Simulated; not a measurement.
MnCuAs

Input file:

```
crystal:
  lattice:
    - [6.6194588903, 0.0, 0.0]
    - [0.0, 3.85800336, 0.0]
    - [0.0, 0.0, 7.3049354103]
  atoms:
    - { symbol: Mn, position: [0.95839007, 0.75, 0.18632322], spin: 4.0 }
    - { symbol: Mn, position: [0.04160993, 0.25, 0.81367678], spin: -4.0 }
    - { symbol: Mn, position: [0.45839007, 0.75, 0.31367678], spin: 4.0 }
    - { symbol: Mn, position: [0.54160993, 0.25, 0.68632322], spin: -4.0 }
    - { symbol: Cu, position: [0.88016151, 0.75, 0.56237624] }
    - { symbol: Cu, position: [0.11983849, 0.25, 0.43762376] }
    - { symbol: Cu, position: [0.38016151, 0.75, 0.93762376] }
    - { symbol: Cu, position: [0.61983849, 0.25, 0.06237624] }
    - { symbol: As, position: [0.25567845, 0.75, 0.62054524] }
    - { symbol: As, position: [0.74432154, 0.25, 0.37945476] }
    - { symbol: As, position: [0.75567846, 0.75, 0.87945476] }
    - { symbol: As, position: [0.24432155, 0.25, 0.12054524] }
magnetization:
  spin_polarized: true
scf:
  occupations: { method: fermi_dirac, width: 0.05 }
output:
  forces: true
  stress: true
  populations: true
  write_density: true
  write_potential: true
  elf: true
  volumetric_format: npy
hamiltonian:
  xc: r2scan
relax:
  f_tol: 0.02
  cell: { stress_tol: 0.05 }
kpoints:
  mp_grid: { grid: [6, 10, 6] }
```

Launched as:

```sh
dft run input.yaml --threads 8 --pin off --max-ram 24576MiB --backend cpu --events-out ev --progress --plain --runs-dir out
```

Below, planes, directions and counts refer to the cell of the magnetic structure (a = 3.83 Å, b = 7.23 Å, c = 6.59 Å, α = 90.00°, β = 90.00°, γ = 90.00°).

The fields are those of the run's last geometry, not of the input's.

Space group Pnma; a structure from a database of computed crystals, not necessarily the ambient phase; spin-polarised.

These are results of DFT r2SCAN, scalar-relativistic, plane waves, PAW, not measurements.

The density is the valence pseudo-density of a PAW calculation; it isn't the true density close to the nuclei.

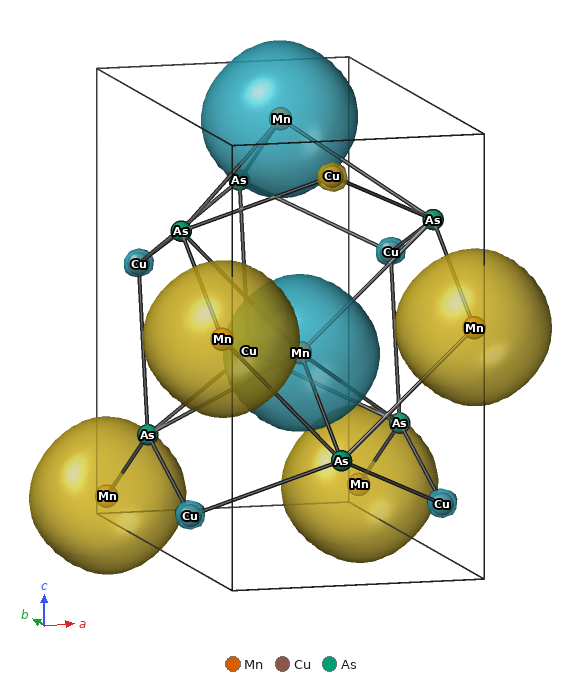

Figure 1. Isosurfaces of the spin density (up minus down) at +0.08 (yellow) and −0.08 e/Å³ (cyan), seen slightly off an axis. Sticks mark near contacts.

**Describe the spin distribution.**

The spin density sits on Mn: +4.0 μB (×2) and −4.0 μB (×2) in one cell of 12 atoms: antiferromagnetic in this solution, which needn't be the ground state, with every nearest magnetic neighbour opposed. The cell of the calculation (12 atoms) carries 0.0 μB of net spin moment.

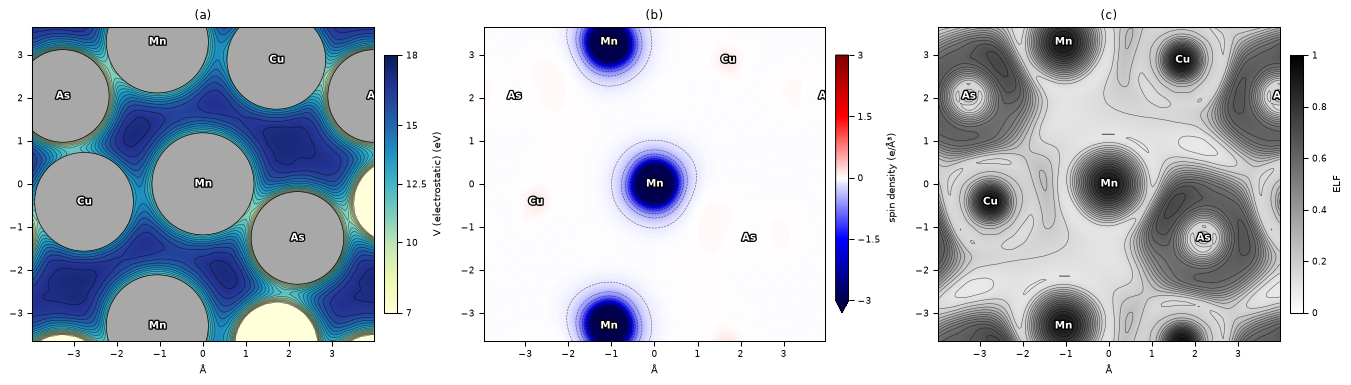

Figure 2. (a) electrostatic potential (local pseudopotential plus Hartree) felt by an electron; (b) spin density; (c) ELF on the (100) plane of the cell of the magnetic structure. Grey discs cover the atomic cores in the potential map.

**Describe what can be read from this map.**

The section cuts through Mn, Cu and As sites.
Cu–As (2.42 Å): the ELF is about 0.45 at the midpoint.
Mn–As (2.53 Å): the ELF is about 0.50 at the midpoint.
Cu–As (2.51 Å): the ELF is about 0.40 at the midpoint.
The features right at Mn and Cu lie inside the PAW spheres, where the map follows smoothed inner orbitals and isn't to be read closely.

Outside the cores the potential energy rises away from the atoms and is highest about 1.9 Å from the nearest atoms; its zero is arbitrary.

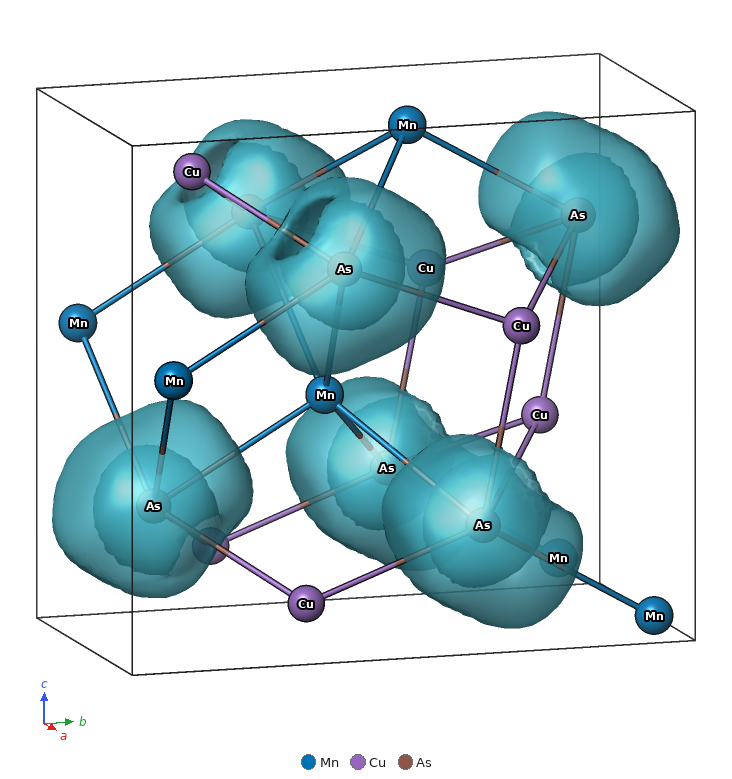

Figure 3. Isosurface of the ELF at 0.6 (cyan), seen slightly off an axis. Core shells and regions of very low density are left out. Sticks mark near contacts.

**Where are the electrons localised?**

At this value the surface marks out four regions wrapped around As (the valence shell of each), counted in one cell of 12 atoms. Any copies at cell faces, edges or corners count once.

**Metal or insulator at this level of theory?**

It is gapless in this calculation (a metal or semimetal).

The r2SCAN cell relaxation behind this (12 atoms in its input) took 12 min of wall time on 8 threads of Intel Xeon Platinum 8488C (Sapphire Rapids), with a peak memory of 4.7 GiB. The host was shared, and the program was a development build.
